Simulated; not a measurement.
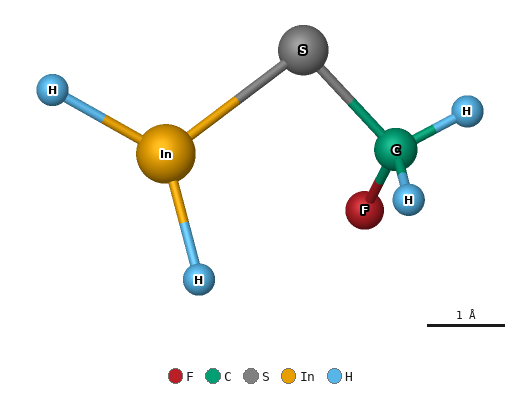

Figure 1. The starting structure (ball-and-stick view, seen at a tilt). Sticks mark near contacts.

## Molecular dynamics, with input and output: CH4FInS (part 1 of 2)

System: CH4FInS, SMILES FC[S][InH2].
Method: RKS PBE-d4/def2-SVP.

The geometry comes from this level: PBE0-D4/def2-TZVP.

The input:
```yaml
crystal:
  periodic: [false, false, false]
  atoms:
    - {symbol: F, position_ang: [-0.816977, 1.694330, 0.521270]}
    - {symbol: C, position_ang: [0.487916, 1.273942, 0.374213]}
    - {symbol: S, position_ang: [0.757010, -0.353767, 1.100029]}
    - {symbol: In, position_ang: [-0.517454, -1.692314, -0.425570]}
    - {symbol: H, position_ang: [0.719586, 1.280951, -0.691840]}
    - {symbol: H, position_ang: [1.132446, 1.977075, 0.905337]}
    - {symbol: H, position_ang: [-1.027716, -0.860355, -1.832877]}
    - {symbol: H, position_ang: [-0.734810, -3.319852, 0.049438]}
basis:
  gaussian: {orbitals: def2-SVP}
hamiltonian: {xc: {name: PBE}, dispersion: d4}
md: {timestep: 0.5 fs, n_steps: 30, ensemble: nve, temperature: 1500, initial_velocities: maxwell_boltzmann, seed: 12}
```

Run as:
```bash
dft run in.yaml --threads 4 --pin off --events-out ev --progress --plain --max-ram 10444MiB
```

What the program printed:
```
Functional definition: PBE
  name "PBE"
  cite "Perdew, Burke & Ernzerhof, Phys. Rev. Lett. 77, 3865 (1996) doi:10.1103/PhysRevLett.77.3865"
  parent pbe
  parameter kappa = 0.804
  parameter beta = 0.06672455060314922
  exchange = pbe_x(kappa = kappa, mu = beta*pi^2/3)
  correlation = pbe_c(beta = beta)
1059 factors; their error is unknown
mean field evaluation 1: about -19809.6847 eV, gradient 3.5e1 eV
mean field evaluation 2: about -19805.1128 eV, gradient 5.3e1 eV
mean field evaluation 4: about -19812.9000 eV, gradient 4.1e0 eV
mean field evaluation 8: about -19812.9466 eV, gradient 1.1e-1 eV
mean field evaluation 16: about -19812.9012 eV, gradient 1.0e-4 eV
mean field -19812.90123247 eV, -728.1106906263 hartree, gradient 1.3e-5 eV, S^2 0.000000; 0 other end points of the search recorded, 0 dependent functions left out
the calculation of the forces begins
reference -19812.90127831 eV, -728.1106923111 hartree; 28, 28 occupied and 64, 64 virtual orbitals, 1059 factors
md step     0: t =     0.00 fs  T =  1500.0 K  F+E_penalty+E_count = -19813.07260944 eV  E_kin = 1.163340 eV  conserved = -19811.90926945 eV  (27 SCF iters)
these checks for a lower state are left out or cut short: starts, cluster_reference, orbital_swaps, neighbouring_geometries, increment
1059 factors; their error is unknown
mean field -19812.89736092 eV, -728.1105483495 hartree, gradient 8.8e-6 eV, S^2 0.000000; 0 other end points of the search recorded, 0 dependent functions left out
the calculation of the forces begins
reference -19812.89740671 eV, -728.1105500323 hartree; 28, 28 occupied and 64, 64 virtual orbitals, 1059 factors
md step     1: t =     0.50 fs  T =  1495.6 K  F+E_penalty+E_count = -19813.06914413 eV  E_kin = 1.159907 eV  conserved = -19811.90923709 eV  (29 SCF iters, 3 dispersion substeps)
[... from here on the SCF iterations and repeated set-up lines of each step are left out, up to the last step ...]
md step     2: t =     1.00 fs  T =  1474.0 K  F+E_penalty+E_count = -19813.05226565 eV  E_kin = 1.143195 eV  conserved = -19811.90907061 eV  (29 SCF iters, 3 dispersion substeps)
md step     3: t =     1.50 fs  T =  1438.4 K  F+E_penalty+E_count = -19813.02444064 eV  E_kin = 1.115584 eV  conserved = -19811.90885644 eV  (28 SCF iters, 3 dispersion substeps)
md step     4: t =     2.00 fs  T =  1392.9 K  F+E_penalty+E_count = -19812.98894750 eV  E_kin = 1.080275 eV  conserved = -19811.90867265 eV  (29 SCF iters, 3 dispersion substeps)
md step     5: t =     2.50 fs  T =  1341.2 K  F+E_penalty+E_count = -19812.94869423 eV  E_kin = 1.040144 eV  conserved = -19811.90855034 eV  (29 SCF iters, 3 dispersion substeps)
md step     6: t =     3.00 fs  T =  1285.8 K  F+E_penalty+E_count = -19812.90571315 eV  E_kin = 0.997239 eV  conserved = -19811.90847380 eV  (29 SCF iters, 3 dispersion substeps)
md step     7: t =     3.50 fs  T =  1228.7 K  F+E_penalty+E_count = -19812.86133341 eV  E_kin = 0.952921 eV  conserved = -19811.90841281 eV  (29 SCF iters, 3 dispersion substeps)
md step     8: t =     4.00 fs  T =  1171.1 K  F+E_penalty+E_count = -19812.81659959 eV  E_kin = 0.908249 eV  conserved = -19811.90835058 eV  (29 SCF iters, 3 dispersion substeps)
md step     9: t =     4.50 fs  T =  1114.3 K  F+E_penalty+E_count = -19812.77252281 eV  E_kin = 0.864230 eV  conserved = -19811.90829246 eV  (29 SCF iters, 3 dispersion substeps)
md step    10: t =     5.00 fs  T =  1059.6 K  F+E_penalty+E_count = -19812.73002651 eV  E_kin = 0.821771 eV  conserved = -19811.90825502 eV  (28 SCF iters, 3 dispersion substeps)
md step    11: t =     5.50 fs  T =  1007.6 K  F+E_penalty+E_count = -19812.68972690 eV  E_kin = 0.781477 eV  conserved = -19811.90824993 eV  (28 SCF iters, 3 dispersion substeps)
md step    12: t =     6.00 fs  T =   958.7 K  F+E_penalty+E_count = -19812.65179142 eV  E_kin = 0.743522 eV  conserved = -19811.90826961 eV  (29 SCF iters, 3 dispersion substeps)
md step    13: t =     6.50 fs  T =   912.6 K  F+E_penalty+E_count = -19812.61607435 eV  E_kin = 0.707789 eV  conserved = -19811.90828493 eV  (29 SCF iters, 3 dispersion substeps)
md step    14: t =     7.00 fs  T =   869.4 K  F+E_penalty+E_count = -19812.58256164 eV  E_kin = 0.674305 eV  conserved = -19811.90825700 eV  (30 SCF iters, 3 dispersion substeps)
md step    15: t =     7.50 fs  T =   830.1 K  F+E_penalty+E_count = -19812.55193608 eV  E_kin = 0.643774 eV  conserved = -19811.90816184 eV  (30 SCF iters, 3 dispersion substeps)
md step    16: t =     8.00 fs  T =   796.7 K  F+E_penalty+E_count = -19812.52587406 eV  E_kin = 0.617852 eV  conserved = -19811.90802161 eV  (30 SCF iters, 3 dispersion substeps)
md step    17: t =     8.50 fs  T =   772.0 K  F+E_penalty+E_count = -19812.50665462 eV  E_kin = 0.598744 eV  conserved = -19811.90791035 eV  (30 SCF iters, 3 dispersion substeps)
md step    18: t =     9.00 fs  T =   758.3 K  F+E_penalty+E_count = -19812.49602174 eV  E_kin = 0.588105 eV  conserved = -19811.90791668 eV  (28 SCF iters, 3 dispersion substeps)
md step    19: t =     9.50 fs  T =   755.3 K  F+E_penalty+E_count = -19812.49387355 eV  E_kin = 0.585797 eV  conserved = -19811.90807689 eV  (30 SCF iters, 3 dispersion substeps)
md step    20: t =    10.00 fs  T =   760.0 K  F+E_penalty+E_count = -19812.49775494 eV  E_kin = 0.589422 eV  conserved = -19811.90833285 eV  (30 SCF iters, 3 dispersion substeps)
md step    21: t =    10.50 fs  T =   767.4 K  F+E_penalty+E_count = -19812.50372901 eV  E_kin = 0.595164 eV  conserved = -19811.90856541 eV  (29 SCF iters, 3 dispersion substeps)
md step    22: t =    11.00 fs  T =   772.9 K  F+E_penalty+E_count = -19812.50813425 eV  E_kin = 0.599453 eV  conserved = -19811.90868170 eV  (29 SCF iters, 3 dispersion substeps)
md step    23: t =    11.50 fs  T =   774.0 K  F+E_penalty+E_count = -19812.50897589 eV  E_kin = 0.600298 eV  conserved = -19811.90867807 eV  (29 SCF iters, 3 dispersion substeps)
md step    24: t =    12.00 fs  T =   770.3 K  F+E_penalty+E_count = -19812.50603380 eV  E_kin = 0.597406 eV  conserved = -19811.90862757 eV  (29 SCF iters, 3 dispersion substeps)
md step    25: t =    12.50 fs  T =   762.4 K  F+E_penalty+E_count = -19812.49986061 eV  E_kin = 0.591253 eV  conserved = -19811.90860778 eV  (29 SCF iters, 3 dispersion substeps)
md step    26: t =    13.00 fs  T =   750.5 K  F+E_penalty+E_count = -19812.49067615 eV  E_kin = 0.582036 eV  conserved = -19811.90864008 eV  (29 SCF iters, 3 dispersion substeps)
md step    27: t =    13.50 fs  T =   734.1 K  F+E_penalty+E_count = -19812.47803066 eV  E_kin = 0.569344 eV  conserved = -19811.90868713 eV  (30 SCF iters, 3 dispersion substeps)
md step    28: t =    14.00 fs  T =   712.5 K  F+E_penalty+E_count = -19812.46130727 eV  E_kin = 0.552612 eV  conserved = -19811.90869552 eV  (30 SCF iters, 3 dispersion substeps)
md step    29: t =    14.50 fs  T =   685.8 K  F+E_penalty+E_count = -19812.44047914 eV  E_kin = 0.531842 eV  conserved = -19811.90863743 eV  (30 SCF iters, 3 dispersion substeps)
these checks for a lower state are left out or cut short: starts, cluster_reference, orbital_swaps, neighbouring_geometries, increment
1059 factors; their error is unknown
mean field -19812.23862056 eV, -728.0863400879 hartree, gradient 1.6e-5 eV, S^2 0.000000; 0 other end points of the search recorded, 0 dependent functions left out
the calculation of the forces begins
reference -19812.23866434 eV, -728.0863416969 hartree; 28, 28 occupied and 64, 64 virtual orbitals, 1059 factors
1059 factors; their error is unknown
mean field evaluation 256: about -19812.2863 eV, gradient 2.5e-1 eV
mean field -19812.23862056 eV, -728.0863400879 hartree, gradient 1.5e-5 eV, S^2 0.000000; 1 other end points of the search recorded, 0 dependent functions left out
the calculation of the forces begins
reference -19812.23866434 eV, -728.0863416969 hartree; 28, 28 occupied and 64, 64 virtual orbitals, 1059 factors
md step    30: t =    15.00 fs  T =   655.0 K  F+E_penalty+E_count = -19812.41651018 eV  E_kin = 0.507986 eV  conserved = -19811.90852378 eV  (28 SCF iters, 3 dispersion substeps)
```

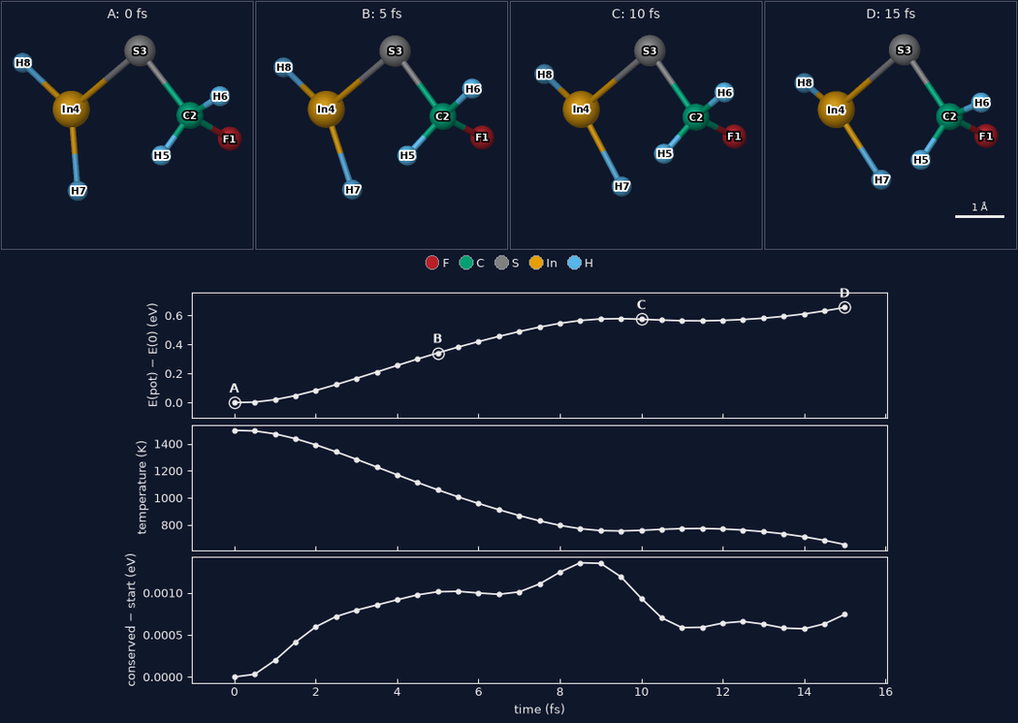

Figure 2. Frames of the molecular dynamics (ball-and-stick, seen at a tilt) above the curves, on which the letters mark them. The trajectory kept here has 31 frames over 15 fs. The temperature starts at 1500 K, ranges from 655 to 1500 K and averages 754 K over the second half. The potential energy ends 0.656 eV above its first value. The conserved quantity stays within 0.0014 eV. After an unweighted best fit of the last frame on the first, the root-mean-square displacement is 0.34 Å, and H7 has moved furthest (0.72 Å).

```
Total energy: -19812.41655396 eV, -728.0928790197 hartree
Atom 0 at    -0.844387     1.504632     0.493190 Å, force     0.488144     0.789321    -0.463864 eV/Å
Atom 1 at     0.513060     1.219454     0.289590 Å, force    -0.141987     0.916673    -1.044185 eV/Å
Atom 2 at     0.752027    -0.345630     1.120501 Å, force     1.591053    -0.494634     0.808559 eV/Å
Atom 3 at    -0.509251    -1.665908    -0.419109 Å, force    -1.118646     0.722746    -0.178105 eV/Å
Atom 4 at     0.786822     1.276875    -0.845833 Å, force    -0.678156    -0.528556     1.283883 eV/Å
Atom 5 at     1.171085     2.027160     0.728451 Å, force    -0.463566    -0.471510     0.282250 eV/Å
Atom 6 at    -1.014788    -0.198790    -1.264361 Å, force     0.042172    -0.544491    -0.615397 eV/Å
Atom 7 at    -1.412477    -3.069392    -0.037719 Å, force     0.280986    -0.389549    -0.073141 eV/Å
Dipole moment:     0.223899    -0.214947    -0.341320 e Å
```

Trajectory as extended XYZ (Å, eV, eV/Å), 31 frames, from step=0 to step=30:
```
8
Properties=species:S:1:pos:R:3:forces:R:3 step=0 time_fs=0.0 energy=-19813.07261 temperature=1500.0
F    -0.8170    1.6943    0.5213   -0.3260   0.0971   0.0187
C     0.4879    1.2739    0.3742   -0.5619   0.0628   0.0913
S     0.7570   -0.3538    1.1000    0.4306  -0.2494   0.5280
In   -0.5175   -1.6923   -0.4256   -0.1720  -0.1517  -0.1764
H     0.7196    1.2810   -0.6918    0.2480  -0.0232  -0.6363
H     1.1324    1.9771    0.9053    0.4788   0.3680   0.3032
H    -1.0277   -0.8604   -1.8329   -0.0733   0.1350  -0.2099
H    -0.7348   -3.3199    0.0494   -0.0241  -0.2386   0.0815
8
Properties=species:S:1:pos:R:3:forces:R:3 step=1 time_fs=0.5 energy=-19813.06914 temperature=1495.6
F    -0.8195    1.6874    0.5211   -0.1338   0.1178  -0.0428
C     0.4921    1.2739    0.3705   -0.8101  -0.2568  -0.3319
S     0.7560   -0.3527    1.0999    0.4652  -0.3296   0.5668
In   -0.5169   -1.6914   -0.4253   -0.2217  -0.1572  -0.1456
H     0.7245    1.2605   -0.7081    0.1599   0.1034  -0.1975
H     1.1330    1.9576    0.9153    0.6101   0.6151   0.3255
H    -1.0313   -0.8246   -1.8097   -0.0638   0.1156  -0.2320
H    -0.7654   -3.3160    0.0522   -0.0059  -0.2083   0.0575
8
Properties=species:S:1:pos:R:3:forces:R:3 step=2 time_fs=1.0 energy=-19813.05227 temperature=1474.0
F    -0.8221    1.6804    0.5210    0.0540   0.1397  -0.1031
C     0.4961    1.2738    0.3666   -1.0033  -0.5276  -0.7111
S     0.7550   -0.3517    1.0998    0.4983  -0.4077   0.6032
In   -0.5164   -1.6906   -0.4250   -0.2787  -0.1642  -0.1253
H     0.7298    1.2403   -0.7249    0.0732   0.2377   0.2330
H     1.1350    1.9397    0.9261    0.6911   0.8034   0.3136
H    -1.0351   -0.7886   -1.7870   -0.0494   0.0866  -0.2401
H    -0.7959   -3.3126    0.0551    0.0148  -0.1678   0.0298
8
Properties=species:S:1:pos:R:3:forces:R:3 step=3 time_fs=1.5 energy=-19813.02444 temperature=1438.4
F    -0.8246    1.6735    0.5209    0.2346   0.1624  -0.1619
C     0.4998    1.2735    0.3627   -1.1296  -0.7294  -0.9944
S     0.7540   -0.3507    1.0998    0.5303  -0.4826   0.6367
In   -0.5159   -1.6897   -0.4247   -0.3427  -0.1703  -0.1150
H     0.7353    1.2207   -0.7411   -0.0060   0.3739   0.6189
H     1.1386    1.9236    0.9376    0.7059   0.9177   0.2522
H    -1.0389   -0.7523   -1.7649   -0.0306   0.0474  -0.2356
H    -0.8264   -3.3097    0.0581    0.0381  -0.1191  -0.0010
8
Properties=species:S:1:pos:R:3:forces:R:3 step=4 time_fs=2.0 energy=-19812.98895 temperature=1392.9
F    -0.8271    1.6665    0.5207    0.4054   0.1859  -0.2193
C     0.5034    1.2732    0.3585   -1.1845  -0.8527  -1.1510
S     0.7531   -0.3498    1.0998    0.5615  -0.5532   0.6670
In   -0.5154   -1.6889   -0.4245   -0.4130  -0.1735  -0.1136
H     0.7407    1.2019   -0.7558   -0.0742   0.5058   0.9376
H     1.1440    1.9098    0.9497    0.6487   0.9539   0.1334
H    -1.0429   -0.7160   -1.7434   -0.0077  -0.0017  -0.2203
H    -0.8569   -3.3070    0.0611    0.0638  -0.0646  -0.0339
8
Properties=species:S:1:pos:R:3:forces:R:3 step=5 time_fs=2.5 energy=-19812.94869 temperature=1341.2
F    -0.8296    1.6596    0.5205    0.5645   0.2100  -0.2751
C     0.5067    1.2726    0.3541   -1.1742  -0.9011  -1.1718
S     0.7522   -0.3488    1.0998    0.5926  -0.6187   0.6942
In   -0.5149   -1.6880   -0.4242   -0.4886  -0.1721  -0.1198
H     0.7460    1.1844   -0.7683   -0.1298   0.6277   1.1772
H     1.1509    1.8982    0.9622    0.5254   0.9203  -0.0401
H    -1.0469   -0.6796   -1.7224    0.0183  -0.0598  -0.1967
H    -0.8871   -3.3045    0.0640    0.0918  -0.0065  -0.0680
8
Properties=species:S:1:pos:R:3:forces:R:3 step=6 time_fs=3.0 energy=-19812.90571 temperature=1285.8
F    -0.8319    1.6528    0.5203    0.7105   0.2345  -0.3290
C     0.5098    1.2719    0.3495   -1.1143  -0.8879  -1.0657
S     0.7514   -0.3480    1.0999    0.6238  -0.6781   0.7184
In   -0.5144   -1.6871   -0.4239   -0.5679  -0.1649  -0.1318
H     0.7510    1.1684   -0.7780   -0.1721   0.7350   1.3333
H     1.1590    1.8888    0.9745    0.3518   0.8342  -0.2555
H    -1.0508   -0.6434   -1.7019    0.0465  -0.1256  -0.1673
H    -0.9172   -3.3020    0.0667    0.1217   0.0529  -0.1024
8
Properties=species:S:1:pos:R:3:forces:R:3 step=7 time_fs=3.5 energy=-19812.86133 temperature=1228.7
F    -0.8342    1.6459    0.5200    0.8428   0.2595  -0.3808
C     0.5127    1.2710    0.3447   -1.0260  -0.8317  -0.8520
S     0.7506   -0.3472    1.1001    0.6558  -0.7310   0.7400
In   -0.5139   -1.6863   -0.4237   -0.6495  -0.1515  -0.1481
H     0.7555    1.1541   -0.7845   -0.2010   0.8241   1.4053
H     1.1680    1.8814    0.9863    0.1491   0.7165  -0.4933
H    -1.0546   -0.6075   -1.6818    0.0758  -0.1974  -0.1349
H    -0.9470   -3.2993    0.0692    0.1530   0.1115  -0.1362
8
Properties=species:S:1:pos:R:3:forces:R:3 step=8 time_fs=4.0 energy=-19812.81660 temperature=1171.1
F    -0.8364    1.6391    0.5197    0.9609   0.2848  -0.4302
C     0.5153    1.2700    0.3397   -0.9314  -0.7504  -0.5534
S     0.7498   -0.3464    1.1003    0.6888  -0.7769   0.7593
In   -0.5135   -1.6854   -0.4234   -0.7317  -0.1315  -0.1670
H     0.7596    1.1418   -0.7876   -0.2160   0.8927   1.3939
H     1.1773    1.8758    0.9968   -0.0609   0.5873  -0.7322
H    -1.0582   -0.5721   -1.6620    0.1051  -0.2734  -0.1018
H    -0.9764   -3.2964    0.0714    0.1852   0.1674  -0.1686
```

The run behind this (8 atoms in its input) took 27 s of wall time on 4 threads of Intel Xeon Platinum 8259CL. The host was shared, and the program was a development build.
